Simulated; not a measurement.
# FeB2W2: one candidate structure

Aim: relax FeB2W2 from this start, structure listed in a database for this formula (Immm, No. 71), and see where it ends.

Method: DFT PBE, scalar-relativistic, plane waves, PAW.

## 1. The starting structure

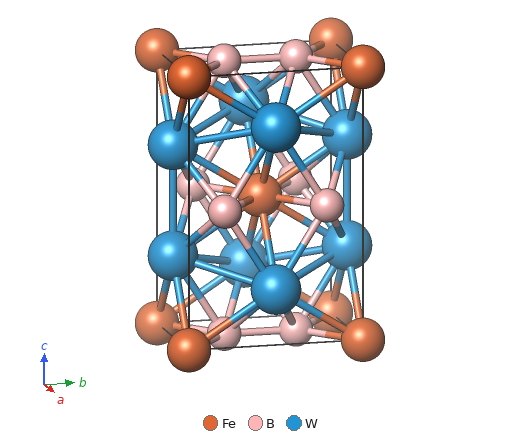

The starting structure, seen slightly off an axis (iron orange, boron pink, tungsten blue). Atoms on the faces are drawn again on the opposite ones. The cell drawn here is the conventional one.

Structure file:

```xyz
5
Lattice="-1.5760 2.2814 3.5496 1.5760 -2.2814 3.5496 1.5760 2.2814 -3.5496" Properties=species:S:1:pos:R:3 pbc="T T T"
Fe    0.0000    0.0000    0.0000
B     0.0000    0.9425    3.5496
B     1.5760    1.3389    0.0000
W     0.0000    2.2814    1.4425
W     1.5760    0.0000    2.1071
```

## 2. A first look at the start

input.yaml reads:

```yaml
crystal:
  lattice:
    - [-1.57602716, 2.28139065, 3.54961874]
    - [1.57602716, -2.28139065, 3.54961874]
    - [1.57602716, 2.28139065, -3.54961874]
  atoms:
    - { symbol: Fe, position: [0.0, 0.0, 0.0], spin: 4.0 }
    - { symbol: B, position: [0.7065652, 0.5, 0.2065652] }
    - { symbol: B, position: [0.2934348, 0.5, 0.7934348] }
    - { symbol: W, position: [0.70319777, 0.20319777, 0.5] }
    - { symbol: W, position: [0.29680223, 0.79680223, 0.5] }
basis:
  ecutwfc: 420
kpoints:
  mp_grid: { grid: [8, 8, 8] }
hamiltonian:
  xc: pbe
scf:
  occupations: { method: gaussian, width: 0.1 }
  lower_state_search: "off"
output:
  forces: true
  stress: true
  eigenvalues: true
  populations: true
magnetization:
  spin_polarized: true
```

Run with:

```sh
$ dft run input.yaml --threads 1 --pin off --max-ram 2560MiB --backend cpu --events-out ev --progress --plain --runs-dir out
```

What it wrote, cut to the lines that bear on the results:

```text
Warning: RAYON_NUM_THREADS=1 ignored (pool sized by the plan → 1); use --threads N
[...]
Pseudopotentials: kind: paw
Pseudopotential: Fe, paw, valence charge 16, recommended cutoff 420 eV (normal), Fe.paw
Pseudopotential: B, paw, valence charge 3, recommended cutoff 420 eV (normal), B.paw
Pseudopotential: W, paw, valence charge 14, recommended cutoff 420 eV (normal), W.paw
Functional definition: PBE
[...]
Crystal: 5 atoms, lattice volume = 51.051 Å³
Basis set: ecut = 420 eV, 997 PW (Γ), exchange–correlation on 64×64×64 points (8 copies of the dense FFT grid, shifted against one another)
Bands: 33, of which v1, the nominal top of the filled ones, is band 25 counted from 1 (24 counted from 0)
Symmetry: 8 space group operations
Space group: Immm (ITA 71), of the structure as read, at distance tolerance 3.7e-5 Å
[...]
WARN: the starting moments were not kept: the SCF closed with an absolute magnetisation of 3.3e-6 μB, where they sum to 4 μB in size (1 site). That is at most 0.1 of that sum. Measured as dr2_m measures the in/out step, that magnetisation stands 1.4e-12 eV from none, at or under the [...]
E sigma→0 (E₀):  -25564.119958 eV
Entropy (-TS):   -0.009381 eV (-1.876 meV/atom)
Fermi energy:    21.473537 eV
[...]
--- Forces (eV/Å), atoms counted from 1 ---
  atom   1  Fe     0.00000000     0.00000000     0.00000000
  atom   2  B      0.00000000    -0.07349257     0.00000000
  atom   3  B      0.00000000     0.07349257     0.00000000
  atom   4  W      0.00000000     0.00000000    -0.02627863
  atom   5  W      0.00000000     0.00000000     0.02627863
[...]
--- Stress (GPa, compression-positive) ---
        5.896831       0.000000       0.000000
        0.000000       4.707882       0.000000
        0.000000       0.000000       4.980874
  P = ⅓ Tr σ = 5.1952 GPa (51.952 kbar)
--- Band table (eV; the first three rows and the last of 190) ---
[...]
--- Löwdin populations: 5 sites ---
  site symbol       q [e]    m [muB]
     0     Fe     15.5776     0.0000
     1      B      3.6795    -0.0000
     2      B      3.6795    -0.0000
     3      W     13.3937     0.0000
     4      W     13.3937     0.0000
  spilling = 0.005521 (of n_electrons = 50.000000)
```

It took 37 s on 1 thread of Arm Neoverse V2, shared host; peak memory 0.5 GiB.

Site by site:

```
atom  Löwdin electrons
 Fe1             15.58
  B2              3.68
  B3              3.68
  W4             13.39
  W5             13.39
```

The Löwdin counts miss 0.28 of the 50 electrons, which the atomic orbitals do not span, so they are no charges.

The probe gives pressure 5.2 GPa, largest force 0.07 eV/Å, gap on this mesh none (metal). With stress or forces this large, a rough relaxation on a coarse mesh goes ahead of the careful one.

## 3. Coarse relaxation

input.yaml: that of step 2 with these lines changed.

```diff
@@ -6,3 +6,3 @@
   atoms:
-    - { symbol: Fe, position: [0.0, 0.0, 0.0], spin: 4.0 }
+    - { symbol: Fe, position: [0.0, 0.0, 0.0] }
     - { symbol: B, position: [0.7065652, 0.5, 0.2065652] }
@@ -14,3 +14,3 @@
 kpoints:
-  mp_grid: { grid: [8, 8, 8] }
+  mp_grid: { grid: [6, 6, 6] }
 hamiltonian:
@@ -24,4 +24,6 @@
   eigenvalues: true
-  populations: true
-magnetization:
-  spin_polarized: true
+relax:
+  adjacent_minimum: "off"
+  f_tol: 0.04
+  max_steps: 70
+  cell: { stress_tol: 0.4 }
```

Run with:

```sh
$ dft run input.yaml --threads 1 --pin off --max-ram 2560MiB --backend cpu --events-out ev --progress --plain --runs-dir out
```

What it wrote:

```text
Warning: RAYON_NUM_THREADS=1 ignored (pool sized by the plan → 1); use --threads N
Engine: dft, aarch64-unknown-linux-gnu
Pseudopotentials: kind: paw
Pseudopotential: Fe, paw, valence charge 16, recommended cutoff 420 eV (normal), Fe.paw
Pseudopotential: B, paw, valence charge 3, recommended cutoff 420 eV (normal), B.paw
Pseudopotential: W, paw, valence charge 14, recommended cutoff 420 eV (normal), W.paw
Functional definition: PBE
  parameter kappa = 0.804
  parameter beta = 0.06672455060314922
  exchange = pbe_x(kappa = kappa, mu = beta*pi^2/3)
  correlation = pbe_c(beta = beta)
Crystal: 5 atoms, lattice volume = 51.051 Å³
Basis set: ecut = 420 eV, 997 PW (Γ), exchange–correlation on 64×64×64 points (8 copies of the dense FFT grid, shifted against one another)
Bands: 30, of which v1, the nominal top of the filled ones, is band 25 counted from 1 (24 counted from 0)
Symmetry: 8 space group operations
Space group: Immm (ITA 71), of the structure as read, at distance tolerance 3.7e-5 Å
k-points: 46 of 216
Non-local potential: Fe, projectors of the file, l = 0: 3, l = 1: 2, l = 2: 3, l = 3: 1
Non-local potential: B, projectors of the file, l = 0: 2, l = 1: 2, l = 2: 1
Non-local potential: W, projectors of the file, l = 0: 3, l = 1: 2, l = 2: 2, l = 3: 1
PAW form: soft (Blöchl's): semilocal exchange-correlation on the pseudo side does not see the compensation charge
PAW one-centre angular grid: Fe, 590 points (default); XC on 64 Gauss nodes
PAW one-centre angular grid: B, 110 points (default); XC on 64 Gauss nodes
PAW one-centre angular grid: W, 590 points (default); XC on 64 Gauss nodes
Initial density: superposition of atomic densities (neutral atoms: chi_scale 0, normalization atom), corrected by the library's trained network
Initial wavefunctions: pseudopotential atomic-orbital guess
Functional: x = pbe(κ = 0.804, μ = 0.2195149727645171), c = pbe(β = 0.06672455060314922)
SCF iter   1: F=—  HF=-25564.118656 eV  |F-HF|=—  |Δ(HF+E_count)|=         —  Δρ=6.65e-3  dr2=5.12e-3  ethr=1.77e-3  ⟨swp⟩=5.3  Hψ=5151  notcnv=0
preconditioner: auto → Kerker (q_TF=auto, 2.719 Å⁻¹)  [metal: Δε(μ)=0.063 eV  Ē_g=6.201 eV  σ=0.100 eV  W_gap=0.34  n_scr=14 (ndim 8)  ℏωp=26.5 eV  f_vac=0.000  D(μ)=2.41/eV (n_scr^D=16)]
SCF iter   2: F=—  HF=-25564.118099 eV  |F-HF|=—  |Δ(HF+E_count)|=   5.58e-4  Δρ=3.32e-3  dr2=1.53e-3  ethr=1.02e-5  ⟨swp⟩=1.4  Hψ=1867  notcnv=0
SCF iter   3: F=—  HF=-25564.118041 eV  |F-HF|=—  |Δ(HF+E_count)|=   5.80e-5  Δρ=5.22e-4  dr2=6.22e-5  ethr=3.06e-6  ⟨swp⟩=1.5  Hψ=1662  notcnv=0
SCF iter   4: F=—  HF=-25564.118032 eV  |F-HF|=—  |Δ(HF+E_count)|=   8.36e-6  Δρ=1.26e-4  dr2=5.69e-6  ethr=1.24e-7  ⟨swp⟩=2.4  Hψ=2038  notcnv=0
iter 5 did not close the SCF: its close was put off for the readings that it lacked (scf_convergence_deferred on its scf_iter line)
SCF iter   5: F=-25564.118032 eV  HF=-25564.118032 eV  |F-HF|=6.92e-8  |Δ(HF+E_count)|=   7.45e-7  Δρ=1.75e-5  dr2=9.50e-8  ethr=1.14e-8  ⟨swp⟩=2.3  Hψ=1841  notcnv=0
SCF iter   6: F=-25564.118032 eV  HF=-25564.118032 eV  |F-HF|=4.13e-8  |Δ(HF+E_count)|=   5.85e-9  Δρ=1.11e-5  dr2=5.40e-8  ethr=1.90e-10  ⟨swp⟩=4.1  Hψ=5563  notcnv=0
SCF 1 converged in 6 iterations: F = -25564.118032 eV  dr2 = 5.40e-8
relax step   1: F+E_penalty+E_count = -25564.11803165 eV  Δ(F+E_penalty+E_count) = +0.000e0 eV  max|allowed force component| = 1.201e-1 eV/Å  Δτ_max = 0.0000 Å  P = +5.193 GPa  Ω = 51.051 Å³  (6 SCF iters, dr2 threshold 1.00e-7 eV, accepted)
Crystal: 5 atoms, lattice volume = 52.066 Å³
Basis set: ecut = 420 eV, 1029 PW (Γ), exchange–correlation on 64×64×64 points (8 copies of the dense FFT grid, shifted against one another)
Initial density: handed on by an earlier stage of this run
Initial wavefunctions: those handed on with the density
iter 1 solved again at ethr=2.97e-5 eV; its pass at ethr=3.10e-3 eV (dr2=1.49e-2 eV) is discarded
SCF iter   1: F=—  HF=-25564.130416 eV  |F-HF|=—  |Δ(HF+E_count)|=         —  Δρ=3.66e-3  dr2=1.42e-2  ethr=2.97e-5  ⟨swp⟩=1.0  Hψ=6785  notcnv=0
preconditioner: auto → Kerker (q_TF=auto, 2.710 Å⁻¹)  [metal: Δε(μ)=0.058 eV  Ē_g=6.061 eV  σ=0.100 eV  W_gap=0.32  n_scr=14 (ndim 8)  ℏωp=26.2 eV  f_vac=0.000  D(μ)=2.74/eV (n_scr^D=28)]
SCF iter   2: F=—  HF=-25564.128712 eV  |F-HF|=—  |Δ(HF+E_count)|=   1.70e-3  Δρ=2.17e-3  dr2=4.99e-3  ethr=2.84e-5  ⟨swp⟩=1.1  Hψ=1385  notcnv=0
SCF iter   3: F=—  HF=-25564.127984 eV  |F-HF|=—  |Δ(HF+E_count)|=   7.28e-4  Δρ=2.97e-4  dr2=8.29e-5  ethr=9.98e-6  ⟨swp⟩=2.0  Hψ=1723  notcnv=0
SCF iter   4: F=—  HF=-25564.127962 eV  |F-HF|=—  |Δ(HF+E_count)|=   2.20e-5  Δρ=1.07e-4  dr2=5.28e-6  ethr=1.66e-7  ⟨swp⟩=2.1  Hψ=1976  notcnv=0
SCF iter   5: F=—  HF=-25564.127961 eV  |F-HF|=—  |Δ(HF+E_count)|=   7.50e-7  Δρ=4.16e-5  dr2=6.92e-7  ethr=1.06e-8  ⟨swp⟩=2.3  Hψ=1994  notcnv=0
SCF iter   6: F=-25564.127961 eV  HF=-25564.127961 eV  |F-HF|=2.50e-8  |Δ(HF+E_count)|=   1.12e-7  Δρ=7.85e-6  dr2=3.77e-8  ethr=1.00e-9  ⟨swp⟩=4.7  Hψ=5125  notcnv=0
SCF 2 converged in 6 iterations: F = -25564.127961 eV  dr2 = 3.77e-8
relax step   2: F+E_penalty+E_count = -25564.12796085 eV  Δ(F+E_penalty+E_count) = -9.929e-3 eV  max|allowed force component| = 1.116e-1 eV/Å  Δτ_max = 0.0058 Å  P = -1.576 GPa  Ω = 52.066 Å³  energy of the carried Pulay correction = -9.562e-4 eV  (6 SCF iters, dr2 threshold 5.00e-7 eV, accepted)
Crystal: 5 atoms, lattice volume = 51.829 Å³
Basis set: ecut = 420 eV, 1017 PW (Γ), exchange–correlation on 64×64×64 points (8 copies of the dense FFT grid, shifted against one another)
iter 1 solved again at ethr=1.57e-6 eV; its pass at ethr=3.10e-3 eV (dr2=7.84e-4 eV) is discarded
SCF iter   1: F=—  HF=-25564.130635 eV  |F-HF|=—  |Δ(HF+E_count)|=         —  Δρ=1.01e-3  dr2=8.56e-4  ethr=1.57e-6  ⟨swp⟩=2.0  Hψ=6806  notcnv=0
preconditioner: auto → Kerker (q_TF=auto, 2.712 Å⁻¹)  [metal: Δε(μ)=0.080 eV  Ē_g=6.109 eV  σ=0.100 eV  W_gap=0.42  n_scr=14 (ndim 8)  ℏωp=26.3 eV  f_vac=0.000  D(μ)=2.55/eV (n_scr^D=28)]
SCF iter   2: F=—  HF=-25564.130509 eV  |F-HF|=—  |Δ(HF+E_count)|=   1.26e-4  Δρ=5.46e-4  dr2=2.56e-4  ethr=1.57e-6  ⟨swp⟩=1.5  Hψ=1449  notcnv=0
SCF iter   3: F=—  HF=-25564.130440 eV  |F-HF|=—  |Δ(HF+E_count)|=   6.94e-5  Δρ=8.83e-5  dr2=6.90e-6  ethr=5.12e-7  ⟨swp⟩=2.0  Hψ=1816  notcnv=0
iter 4 did not close the SCF: its close was put off for the readings that it lacked (scf_convergence_deferred on its scf_iter line)
SCF iter   4: F=-25564.130438 eV  HF=-25564.130438 eV  |F-HF|=2.49e-7  |Δ(HF+E_count)|=   2.05e-6  Δρ=2.75e-5  dr2=3.80e-7  ethr=1.38e-8  ⟨swp⟩=2.0  Hψ=1935  notcnv=0
iter 5 did not close the SCF: its close was put off for the readings that it lacked (scf_convergence_deferred on its scf_iter line)
SCF iter   5: F=-25564.130438 eV  HF=-25564.130438 eV  |F-HF|=6.81e-8  |Δ(HF+E_count)|=   7.09e-8  Δρ=1.36e-5  dr2=8.50e-8  ethr=7.59e-10  ⟨swp⟩=2.0  Hψ=1989  notcnv=0
SCF iter   6: F=-25564.130438 eV  HF=-25564.130438 eV  |F-HF|=3.69e-9  |Δ(HF+E_count)|=   8.32e-9  Δρ=3.24e-6  dr2=4.80e-9  ethr=1.70e-10  ⟨swp⟩=2.0  Hψ=4180  notcnv=0
SCF 3 converged in 6 iterations: F = -25564.130438 eV  dr2 = 4.80e-9
relax step   3: F+E_penalty+E_count = -25564.13043788 eV  Δ(F+E_penalty+E_count) = -2.477e-3 eV  max|allowed force component| = 7.575e-2 eV/Å  Δτ_max = 0.0016 Å  P = -0.049 GPa  Ω = 51.829 Å³  energy of the carried Pulay correction = -7.345e-4 eV  (6 SCF iters, dr2 threshold 5.00e-7 eV, accepted)
Crystal: 5 atoms, lattice volume = 51.824 Å³
iter 1 solved again at ethr=1.25e-6 eV; its pass at ethr=3.10e-3 eV (dr2=6.26e-4 eV) is discarded
SCF iter   1: F=—  HF=-25564.130973 eV  |F-HF|=—  |Δ(HF+E_count)|=         —  Δρ=8.76e-4  dr2=6.29e-4  ethr=1.25e-6  ⟨swp⟩=1.1  Hψ=5431  notcnv=0
preconditioner: auto → Kerker (q_TF=auto, 2.712 Å⁻¹)  [metal: Δε(μ)=0.075 eV  Ē_g=6.105 eV  σ=0.100 eV  W_gap=0.40  n_scr=14 (ndim 8)  ℏωp=26.3 eV  f_vac=0.000  D(μ)=2.56/eV (n_scr^D=28)]
SCF iter   2: F=—  HF=-25564.130915 eV  |F-HF|=—  |Δ(HF+E_count)|=   5.83e-5  Δρ=4.51e-4  dr2=1.99e-4  ethr=1.25e-6  ⟨swp⟩=1.0  Hψ=1380  notcnv=0
SCF iter   3: F=—  HF=-25564.130858 eV  |F-HF|=—  |Δ(HF+E_count)|=   5.68e-5  Δρ=7.90e-5  dr2=5.65e-6  ethr=3.99e-7  ⟨swp⟩=2.0  Hψ=1805  notcnv=0
iter 4 did not close the SCF: its close was put off for the readings that it lacked (scf_convergence_deferred on its scf_iter line)
SCF iter   4: F=-25564.130857 eV  HF=-25564.130857 eV  |F-HF|=1.29e-7  |Δ(HF+E_count)|=   1.03e-6  Δρ=2.56e-5  dr2=2.24e-7  ethr=1.13e-8  ⟨swp⟩=2.0  Hψ=1945  notcnv=0
iter 5 did not close the SCF: its close was put off for the readings that it lacked (scf_convergence_deferred on its scf_iter line)
SCF iter   5: F=-25564.130857 eV  HF=-25564.130857 eV  |F-HF|=2.60e-9  |Δ(HF+E_count)|=   2.54e-8  Δρ=3.51e-6  dr2=6.32e-9  ethr=4.49e-10  ⟨swp⟩=2.1  Hψ=1848  notcnv=0
SCF iter   6: F=-25564.130857 eV  HF=-25564.130857 eV  |F-HF|=1.79e-9  |Δ(HF+E_count)|=  2.51e-10  Δρ=2.04e-6  dr2=2.15e-9  ethr=1.26e-11  ⟨swp⟩=1.2  Hψ=4101  notcnv=0
SCF 4 converged in 6 iterations: F = -25564.130857 eV  dr2 = 2.15e-9
relax step   4: F+E_penalty+E_count = -25564.13085689 eV  Δ(F+E_penalty+E_count) = -4.190e-4 eV  max|allowed force component| = 2.063e-2 eV/Å  Δτ_max = 0.0040 Å  P = -0.008 GPa  Ω = 51.824 Å³  energy of the carried Pulay correction = -7.295e-4 eV  (6 SCF iters, dr2 threshold 3.59e-7 eV, accepted)
Initial wavefunctions: pseudopotential atomic-orbital guess (no wavefunctions were taken with the density)
iter 1 solved again at ethr=1.43e-7 eV; its pass at ethr=3.10e-3 eV (dr2=7.16e-5 eV) is discarded
SCF iter   1: F=—  HF=-25564.131450 eV  |F-HF|=—  |Δ(HF+E_count)|=         —  Δρ=4.72e-4  dr2=2.51e-6  ethr=1.43e-7  ⟨swp⟩=3.5  Hψ=8478  notcnv=0
preconditioner: auto → Kerker (q_TF=auto, 2.712 Å⁻¹)  [metal: Δε(μ)=0.076 eV  Ē_g=6.105 eV  σ=0.100 eV  W_gap=0.41  n_scr=14 (ndim 8)  ℏωp=26.3 eV  f_vac=0.000  D(μ)=2.56/eV (n_scr^D=28)]
SCF iter   2: F=—  HF=-25564.131554 eV  |F-HF|=—  |Δ(HF+E_count)|=   1.04e-4  Δρ=2.40e-4  dr2=6.67e-7  ethr=5.01e-9  ⟨swp⟩=1.8  Hψ=1516  notcnv=0
SCF iter   3: F=—  HF=-25564.131593 eV  |F-HF|=—  |Δ(HF+E_count)|=   3.85e-5  Δρ=2.98e-6  dr2=3.49e-9  ethr=1.33e-9  ⟨swp⟩=1.0  Hψ=1381  notcnv=0
iter 4 did not close the SCF: its close was put off for the readings that it lacked (scf_convergence_deferred on its scf_iter line)
SCF iter   4: F=-25564.131593 eV  HF=-25564.131593 eV  |F-HF|=3.17e-10  |Δ(HF+E_count)|=  1.96e-10  Δρ=1.08e-6  dr2=5.94e-10  ethr=6.99e-12  ⟨swp⟩=2.0  Hψ=2207  notcnv=0
iter 5 did not close the SCF: its close was put off for the readings that it lacked (scf_convergence_deferred on its scf_iter line)
SCF iter   5: F=-25564.131593 eV  HF=-25564.131593 eV  |F-HF|=3.09e-10  |Δ(HF+E_count)|=  8.37e-11  Δρ=7.45e-7  dr2=3.22e-10  ethr=1.19e-12  ⟨swp⟩=1.1  Hψ=1456  notcnv=0
SCF iter   6: F=-25564.131593 eV  HF=-25564.131593 eV  |F-HF|=1.09e-11  |Δ(HF+E_count)|=  7.28e-12  Δρ=6.19e-8  dr2=2.12e-12  ethr=1.00e-12  ⟨swp⟩=2.0  Hψ=3537  notcnv=0
SCF 5 converged in 6 iterations: F = -25564.131593 eV  dr2 = 2.12e-12
relax step   5: F+E_penalty+E_count = -25564.13159255 eV  Δ(F+E_penalty+E_count) = -7.357e-4 eV  max|allowed force component| = 2.074e-2 eV/Å  Δτ_max = 0.0000 Å  P = +0.004 GPa  Ω = 51.824 Å³  stress off target by 1.32e-1 GPa  SCF on the basis re-selected at this cell (its energy is not comparable with the rows above)  (6 SCF iters)
basis re-selected at this cell: Δ(F+E_penalty+E_count) = -7.357e-4 eV, ΔP = +0.012 GPa vs the last step (what re-selecting the basis moved, of the pressure what is left beyond the Pulay correction that the steps carried, after the strain that the cell walked since its last selection, with what the two solves' SCF thresholds leave and, on support functions, any second-order correction that the steps lacked; it is no measure of the basis error at this ecutwfc). This SCF's stress stands 1.32e-1 GPa from its target on what of the cell is left free (relax.cell.stress_tol is 4.00e-1 GPa) and its largest allowed force component is 2.07e-2 eV/Å (relax.f_tol is 4.00e-2 eV/Å): within both
SCF converged after 6 iterations
Free energy (F): -25564.131593 eV
Harris-Foulkes:  -25564.131593 eV  (|F-HF|=1.09e-11)
Internal energy: -25564.118800 eV  (E = F + TS)
E sigma→0 (E₀):  -25564.125196 eV
Entropy (-TS):   -0.012793 eV (-2.559 meV/atom)
Fermi energy:    21.116577 eV
--- Per-component energies (eV) ---
  E_band       = -304.139671
  E_kinetic    = 1358.900287
  E_local      = -3620.625866  (includes V_loc(G=0)·N_el)
  E_nonlocal   = 233.962466
  E_hartree    = 1492.793016
  E_xc         = -721.062347
  E_vxc        = -712.482668  (∫ρ·V_xc dr)
  E_paw        = -18645.205887  (= ΣΔE_a)
  E_vpaw       = -549.480537  (= ΣTr[D̂ρ^β])
  E_aug_tail   = 0.000679  (compensation charges beyond the density's cutoff)
  E_ewald      = -5662.881148
  E_smearing   = -0.012793  (= −TS)
  E_closure    = 0.000000  (closes the sum)
  Σ components = -25564.131593   (vs F -25564.131593, Δ=0.00e0)
--- Forces (eV/Å), atoms counted from 1 ---
  atom   1  Fe     0.00000000     0.00000000     0.00000000
  atom   2  B      0.00000000    -0.02073794     0.00000000
  atom   3  B      0.00000000     0.02073794     0.00000000
  atom   4  W      0.00000000     0.00000000     0.00565808
  atom   5  W      0.00000000     0.00000000    -0.00565808
  max |Σ_I F_I| component: 3.47e-18 eV/Å
--- Stress (GPa, compression-positive) ---
       -0.056077       0.000000       0.000000
        0.000000       0.131616       0.000000
        0.000000       0.000000      -0.063505
  P = ⅓ Tr σ = 0.0040 GPa (0.040 kbar)
--- Band table (eV; the first three rows and the last of 46) ---
  k-point 0: bands = ["-65.7361", "-53.1573", "-53.0744", "-31.9811", "-31.8094", "-31.7162", "-17.7061", "-17.5882", "-17.3834", "-17.3513", "-17.1448", "-17.0283", "8.3529", "13.7641", "15.1834", "15.4142", "16.3737", "16.7387", "16.8485", "18.1066", "18.5711", "18.9241", "19.3381", "20.5284", "20.8443", "21.3232", "23.4580", "23.9266", "24.4696", "24.8571"]
  k-point 1: bands = ["-65.7357", "-53.1468", "-53.0807", "-31.9805", "-31.8088", "-31.7222", "-17.6405", "-17.5985", "-17.4206", "-17.2992", "-17.2678", "-17.0779", "8.9924", "13.1411", "15.3611", "15.9345", "16.2881", "16.9411", "17.2396", "17.4382", "18.2317", "19.2167", "19.2730", "20.6120", "20.8138", "21.0647", "23.2724", "23.5106", "23.9944", "25.6213"]
  k-point 2: bands = ["-65.7351", "-53.1256", "-53.0931", "-31.9794", "-31.8076", "-31.7343", "-17.6523", "-17.6437", "-17.5325", "-17.3513", "-17.1888", "-17.1239", "10.4272", "12.4410", "15.6028", "15.8349", "16.3466", "16.7427", "17.1918", "17.5705", "18.4662", "18.8659", "19.2157", "20.5629", "20.6443", "21.6611", "22.6672", "23.0097", "23.3626", "25.5630"]
  k-point 45: bands = ["-65.7360", "-53.1419", "-53.0901", "-31.9818", "-31.8073", "-31.7164", "-17.7341", "-17.6641", "-17.4164", "-17.2917", "-17.1118", "-16.9987", "10.4588", "12.6733", "13.3837", "15.9015", "16.3637", "16.5436", "18.1771", "18.4708", "18.7935", "19.1196", "19.4520", "20.2436", "20.9134", "21.2806", "21.5422", "21.5856", "23.0822", "23.3833"]
--- Relaxed structure (4 steps of the walk, 4 accepted, 1 SCFs on fresh bases) ---
  F+E_penalty+E_count = -25564.13159255 eV   max|allowed force component| = 2.074e-2 eV/Å   (the final SCF, on the basis selected at the relaxed cell)
  cell:  # Å, volume = 51.8235 Å³
    - [-1.5849781949415267, 2.29018584867761, 3.5692178051567254]
    - [1.5849781949415267, -2.29018584867761, 3.5692178051567254]
    - [1.5849781949415267, 2.29018584867761, -3.5692178051567254]
  atoms:
    - { symbol: Fe, position: [-4.0048934728451303e-20, -3.0544186626801076e-20, -9.50474810165023e-21] }
    - { symbol: B, position: [0.7050799094915188, 0.4999999999999999, 0.2050799094915189] }
    - { symbol: B, position: [0.29492009050848106, 0.49999999999999994, 0.794920090508481] }
    - { symbol: W, position: [0.7027083248772314, 0.20270832487723148, 0.49999999999999994] }
    - { symbol: W, position: [0.2972916751227685, 0.7972916751227684, 0.5] }
```

Wall time 20 s (1 thread of Arm Neoverse V2, shared host); peak memory 0.38 GiB.

Relaxation path:

| step | E - E(step 1) (eV/cell) | largest force component (eV/Å) | pressure (GPa) | volume (Å³) |
| --- | --- | --- | --- | --- |
| 1 | 0.0000 | 0.1201 | 5.19 | 51.05 |
| 2 | -0.0099 | 0.1116 | -1.58 | 52.07 |
| 3 | -0.0124 | 0.0757 | -0.05 | 51.83 |
| 4 | -0.0128 | 0.0206 | -0.01 | 51.82 |
| 5 | -0.0136 | 0.0207 | 0.00 | 51.82 |

Step 1 is the start. Step 5 repeats the geometry before it on a plane-wave basis chosen anew for that cell, so its energy need not be comparable with the rows above.

Lengths and angles in the start's conventional setting:

|  | before | after | change |
| --- | --- | --- | --- |
| a (Å) | 3.152 | 3.170 | +0.6 % |
| b (Å) | 4.563 | 4.580 | +0.4 % |
| c (Å) | 7.099 | 7.138 | +0.6 % |
| volume (Å³/atom) | 10.21 | 10.36 | +1.5 % |
| shortest distance (Å) | 1.885 | 1.879 | -0.3 % |
| space group (0.01 Å) | Immm | Immm | same |

Forces and stress were held to the start's 8 operations: a distortion of lower symmetry was not tested.

(Part 1 of 3 ends here.)
